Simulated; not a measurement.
**AlNH4 (triplet): correlated methods under varied settings at distance Al1–H4 along a hydrogen transfer = 1.586 Å**

What do other methods and options give for AlNH4 (triplet) at this geometry, and how long do they take?

Computed with an electronic-structure code, Gaussian basis. Level: the settings change from run to run.

7 further runs of the same task are left out: 6 that didn't finish, 1 set aside as unsound or not needed.

### Step 1. The geometry

The geometry derives from fragments relaxed apart (PBE0/def2-TZVP) and kept rigid, so it is no stationary point. A hydrogen atom is moved between rigid fragments.

6 atoms, charge 0, spin multiplicity 3.

Atoms are counted from 1 here; the program's logs count them from 0.

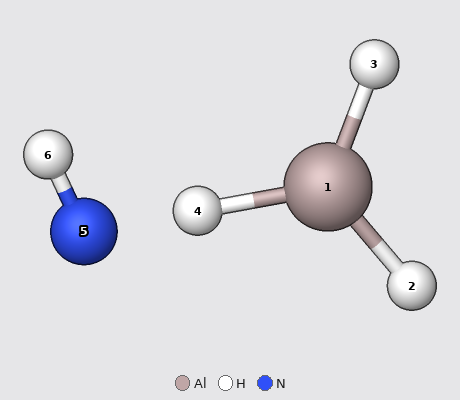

The geometry (aluminium light grey, hydrogen white, nitrogen blue); atoms are numbered from 1 in the order of the file.

### Step 2. MP2 on UHF/6-31G*

The input, in.yaml:

```yaml
crystal:
  periodic: [false, false, false]
  atoms:
    - {symbol: Al, position_ang: [-0.996550, 0.022483, 0.000000]}
    - {symbol: H, position_ang: [-1.789474, 1.395868, 0.000000]}
    - {symbol: H, position_ang: [-1.789474, -1.350901, 0.000000]}
    - {symbol: H, position_ang: [0.589297, 0.022483, 0.000000]}
    - {symbol: N, position_ang: [1.973450, 0.022483, 0.000000]}
    - {symbol: H, position_ang: [2.242531, -0.981743, 0.000000]}
basis:
  gaussian: {orbitals: "6-31G*"}
magnetization: {spin_polarized: true, initial_magnetization: 2}
correlation: {method: mp2, electrons: outside_noble_gas}
accuracy: high
```

The run is started by

```console
> dft run in.yaml --threads 1 --pin off --events-out ev --progress --plain --max-ram 2393MiB
```

What it wrote:

```text
Functional definition: HF
  name "HF"
  cite "Fock, Z. Phys. 61, 126 (1930) doi:10.1007/BF01340294"
  parent pbe
  exchange = exact_x
  correlation = 0
843 factors; integrals over basis functions are off by at most 3.8e-9 eV
mean field evaluation 1: about -8121.6967 eV, gradient 1.3e1 eV
mean field evaluation 2: about -8121.7242 eV, gradient 1.3e1 eV
mean field evaluation 4: about -8123.1745 eV, gradient 2.5e0 eV
mean field evaluation 8: about -8123.3019 eV, gradient 1.7e-1 eV
mean field evaluation 16: about -8123.3032 eV, gradient 2.7e-8 eV
mean field -8123.30315553 eV, -298.5258847929 hartree, gradient 2.7e-8 eV, S^2 2.035179; 1 other end points of the search recorded, 0 dependent functions left out
6 core orbitals not correlated: weight in the atoms' cores, before any rotation towards them, 1.000 or more for the frozen orbitals, at most 0.000 for the correlated occupied ones
reference -8123.30315553 eV, -298.5258847929 hartree; 7, 5 occupied and 29, 31 virtual orbitals, 843 factors
second order -4.61180176 eV of doubles, -0.00000000 eV of singles
Total energy: -8127.91495729 eV, -298.6953653817 hartree
```

It took 0.57 s on 1 thread of Arm Neoverse V2, shared host.

From the report: ⟨S²⟩ of the determinant 2.035 (pure triplet: 2.00).

### Step 3. CISD/6-31G

in.yaml, as its differences from that of step 2:

```diff
@@ -10,5 +10,4 @@
 basis:
-  gaussian: {orbitals: "6-31G*"}
-magnetization: {spin_polarized: true, initial_magnetization: 2}
-correlation: {method: mp2, electrons: outside_noble_gas}
-accuracy: high
+  gaussian: {orbitals: 6-31G}
+magnetization: {spin_polarized: false, initial_magnetization: 2}
+correlation: {active_space: {ras: {orbitals: [5, 2, 17], electrons: 12, max_holes: 2, max_particles: 2}, fixed_orbitals: true}}
```

Same command.

What it wrote:

```text
Functional definition: HF
  name "HF"
  cite "Fock, Z. Phys. 61, 126 (1930) doi:10.1007/BF01340294"
  parent pbe
  exchange = exact_x
  correlation = 0
398 factors; integrals over basis functions are off by at most 3.0e-4 eV
mean field evaluation 1: about -8120.4649 eV, gradient 1.4e1 eV
mean field evaluation 2: about -8120.4674 eV, gradient 1.4e1 eV
mean field evaluation 4: about -8121.7574 eV, gradient 2.5e0 eV
mean field evaluation 8: about -8121.9029 eV, gradient 8.8e-2 eV
mean field evaluation 16: about -8119.0416 eV, gradient 4.2e-1 eV
mean field evaluation 32: about -8119.2031 eV, gradient 1.4e0 eV
mean field evaluation 64: about -8117.9223 eV, gradient 1.1e1 eV
mean field -8121.90264549 eV, -298.4744169986 hartree, gradient 2.3e-6 eV, S^2 2.000000; 8 other end points of the search recorded, 0 dependent functions left out
reference -8121.90264549 eV, -298.4744169986 hartree; 13, 11 occupied and 17, 19 virtual orbitals, 398 factors
state -8125.74619128 eV, -298.6156647008 hartree
Total energy: -8125.74619128 eV, -298.6156647008 hartree
```

Run time: 1.4 s. Hardware: 1 thread of Arm Neoverse V2, shared host.

From the report: 34,740 determinants.

### Step 4. BCCD/cc-pVDZ

in.yaml, as its differences from that of step 3:

```diff
@@ -10,4 +10,5 @@
 basis:
-  gaussian: {orbitals: 6-31G}
-magnetization: {spin_polarized: false, initial_magnetization: 2}
-correlation: {active_space: {ras: {orbitals: [5, 2, 17], electrons: 12, max_holes: 2, max_particles: 2}, fixed_orbitals: true}}
+  gaussian: {orbitals: cc-pVDZ}
+magnetization: {spin_polarized: true, initial_magnetization: 2}
+hamiltonian: {xc: {name: PBE0}}
+correlation: {method: bccd, electrons: outside_noble_gas, diis_vectors: 12}
```

Launched as before.

What it wrote (excerpt; [...] marks lines left out):

```text
Functional definition: PBE0
  name "PBE0"
  cite "Adamo & Barone, J. Chem. Phys. 110, 6158 (1999) doi:10.1063/1.478522"
  cite "Perdew, Burke & Ernzerhof, Phys. Rev. Lett. 77, 3865 (1996) doi:10.1103/PhysRevLett.77.3865"
  parent pbe
[...]
490 factors; integrals over basis functions are off by at most 1.3e-3 eV
[...]
mean field -8142.08273313 eV, -299.2160215408 hartree, gradient 3.3e-6 eV, S^2 2.010597; 0 other end points of the search recorded, 0 dependent functions left out
6 core orbitals not correlated: weight in the atoms' cores, before any rotation towards them, 1.000 or more for the frozen orbitals, at most 0.000 for the correlated occupied ones
reference -8123.54607029 eV, -298.5348117458 hartree; 7, 5 occupied and 39, 41 virtual orbitals, 490 factors
second order -5.83012188 eV of doubles, -0.21038551 eV of singles
cycle   1  -6.68503685 eV  change   -6.4e-1 eV  update   6.1e-2
[...]
cycle  10  -6.96883345 eV  change   -2.3e-6 eV  update   1.3e-5
Total energy: -8130.51490374 eV, -298.7909116514 hartree
```

Run time: 2.5 s. Hardware: 1 thread of Arm Neoverse V2, shared host.

From the report: ⟨S²⟩ of the determinant 2.011 (pure triplet: 2.00); correlation -6.9688 eV; largest double amplitude 0.03.

### Step 5. CISD/6-31G

in.yaml, as its differences from that of step 4:

```diff
@@ -10,5 +10,5 @@
 basis:
-  gaussian: {orbitals: cc-pVDZ}
-magnetization: {spin_polarized: true, initial_magnetization: 2}
-hamiltonian: {xc: {name: PBE0}}
-correlation: {method: bccd, electrons: outside_noble_gas, diis_vectors: 12}
+  gaussian: {orbitals: 6-31G}
+magnetization: {spin_polarized: false, initial_magnetization: 2}
+correlation: {active_space: {ras: {orbitals: [11, 2, 17], electrons: 24, max_holes: 2, max_particles: 2}, fixed_orbitals: true}}
+accuracy: high
```

The command is unchanged.

What it wrote:

```text
Functional definition: HF
  name "HF"
  cite "Fock, Z. Phys. 61, 126 (1930) doi:10.1007/BF01340294"
  parent pbe
  exchange = exact_x
  correlation = 0
706 factors; integrals over basis functions are off by at most 3.5e-9 eV
mean field evaluation 1: about -8120.4644 eV, gradient 1.4e1 eV
mean field evaluation 2: about -8120.4674 eV, gradient 1.4e1 eV
mean field evaluation 4: about -8121.7577 eV, gradient 2.5e0 eV
mean field evaluation 8: about -8121.9031 eV, gradient 8.8e-2 eV
mean field evaluation 16: about -8115.2603 eV, gradient 2.6e1 eV
mean field evaluation 32: about -8118.9299 eV, gradient 8.2e-6 eV
mean field evaluation 64: about -8115.6355 eV, gradient 6.4e-2 eV
mean field -8121.90279444 eV, -298.4744224724 hartree, gradient 3.5e-8 eV, S^2 2.000000; 8 other end points of the search recorded, 0 dependent functions left out
reference -8121.90279444 eV, -298.4744224724 hartree; 13, 11 occupied and 17, 19 virtual orbitals, 706 factors
state -8125.85316730 eV, -298.6195959972 hartree
Total energy: -8125.85316730 eV, -298.6195959972 hartree
```

Wall time 16 s (1 thread of Arm Neoverse V2, shared host).

From the report: 157,186 determinants.

### Step 6. The runs in one table

Where basis and cores are those of an earlier UCCSDT(Q)/cc-pVDZ run (-8130.7335 eV), and the state is the same kind, the miss against it is given.

```tsv
level	correlated	functions	energy (eV)	from UCCSDT(Q) (meV)	time
MP2 on UHF/6-31G*	outside noble gas	42	-8127.9150		0.57 s
CISD/6-31G	outside noble gas	30	-8125.7462		1.4 s
BCCD/cc-pVDZ (on PBE0 orbitals)	outside noble gas	52	-8130.5149	218.6	2.5 s
CISD/6-31G	all	30	-8125.8532		16 s
```

### Step 7. What came out

| quantity | value |
| --- | --- |
| runs | 4 |
| quickest | MP2 on UHF/6-31G*, 0.57 s |
| slowest | CISD/6-31G, 16 s |

**Reading.** Total energies in different bases, with other cores or another treatment of relativity can't be set against each other. CISD/6-31G took 28 times as long as MP2 on UHF/6-31G*; the jobs differ in more than the method. Cores frozen from Kohn-Sham orbitals shift the total energy.
